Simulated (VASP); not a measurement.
# Mn3Sn: energy above the fitted minimum against volume, fitted and tested on a withheld row

System: Mn3Sn, 6 Mn and 2 Sn in the cell, space group P6_3/mmc. From the study “Mn3Sn with PBEsol: from relaxation to properties”.

Method: Birch-Murnaghan fit, PBEsol; plane waves and PAW (VASP 6.6.1). Against the listed cell the volume lies -16.5 % (a -5.5 %, c -6.4 %). That is far more than a functional's usual error: the listed cell, the magnetic state or a missing interaction may be at fault. Spin-orbit coupling is left out, and with elements this heavy it would split and shift bands near the Fermi level. Only the typed magnetic starts were tried, so the magnetic ground state may differ and with it the other results. Only ferromagnetic starts were used, while the crystal orders antiferromagnetically, so what depends on the order belongs to another state. No search among competing phases was made, and a listed structure need not be the one stable at ambient conditions.

Results; the value marked ? is withheld:

| volume (Å³/atom) | energy above the fitted minimum (eV/atom) |
| --- | --- |
| 12.381 | 0.03636 |
| 12.644 | ? |
| 12.908 | 0.00591 |
| 13.171 | 0.00032 |
| 13.435 | 0.00113 |
| 13.698 | 0.00785 |
| 13.961 | 0.01980 |

What energy above the fitted minimum should the row at volume = 12.644 Å³/atom hold? Fit a suitable law to the other rows.

**Law.** Energy against volume follows the Birch–Murnaghan form, which is a polynomial in the Eulerian strain: third order, a cubic in t = (V/13.171)^(−2/3) − 1. In symbols, E = c0 + c1 t + c2 t² + c3 t³, with energy above the fitted minimum in eV/atom.

**Fit.** Least squares on 6 rows gives c0 = 4.2193e-4, c1 = 0.171708, c2 = 17.0921 and c3 = -21.064.

| volume (Å³/atom) | t | computed | fit | computed − fit |
| --- | --- | --- | --- | --- |
| 12.381 | 0.042098 | 0.03636 | 0.036371 | -0.000011 |
| 12.908 | 0.013538 | 0.00591 | 0.005827 | 0.000083 |
| 13.171 | 0 | 0.00032 | 0.000422 | -0.000102 |
| 13.435 | -0.013143 | 0.00113 | 0.001166 | -0.000036 |
| 13.698 | -0.025816 | 0.00785 | 0.007743 | 0.000107 |
| 13.961 | -0.038089 | 0.01980 | 0.019843 | -0.000043 |

The slope vanishes at t = -0.004977, so the minimum lies at V = 13.171 × (1 + t)^(−3/2) = 13.27 Å³/atom. There B = V d²E/dV² = (4/9)(1 + t)² (d²E/dt²) / V = 185 GPa.

**Prediction.** At volume = 12.644 Å³/atom, t = 0.027597, so the law predicts 0.017735 eV/atom. The computed value is 0.01789 eV/atom, 0.000155 above the prediction. The row lies between fitted rows, so this is an interpolation. The miss is 2.1 times the rms residual of the fit, 0.000073.

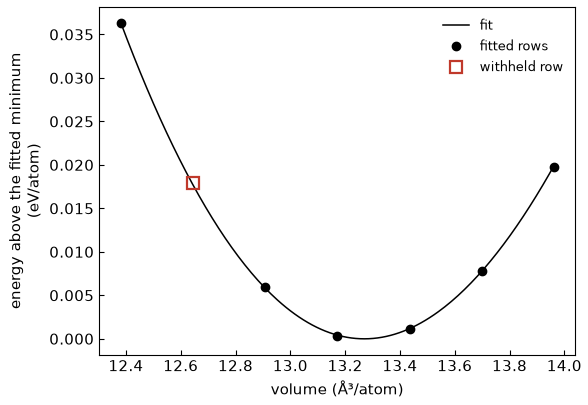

The rows, the fitted law and the withheld row.

Wall times in the study that this comes from, which may hold more runs than are used here (VASP, PBEsol, spin-polarised, Mn3Sn, 8 atoms, cutoff 400 eV), all on 4 MPI ranks of Intel Xeon 6975P-C (Granite Rapids), shared host:

| run | k-mesh | runs | wall time |
| --- | --- | --- | --- |
| cell relaxation | 6×6×6 | 2 | 1.9 to 11 min each |
| SCF | 6×6×6 | 15 | 33 to 52 s each |
| SCF and bands | 6×6×6 | 1 | 2.3 min |
| SCF and DOS | 9×9×9 | 1 | 92 s |

[Hosts, paths, dates, database ids (printed as entryN), source tags and the programs' standing remarks are cut or masked in the printed files.]

[A measured line is paired with the nearest computed mode of its activity, which favours agreement.]

[In band tables of VASP the shares of atoms and orbitals are scaled to a sum of 1 inside the atoms' spheres.]
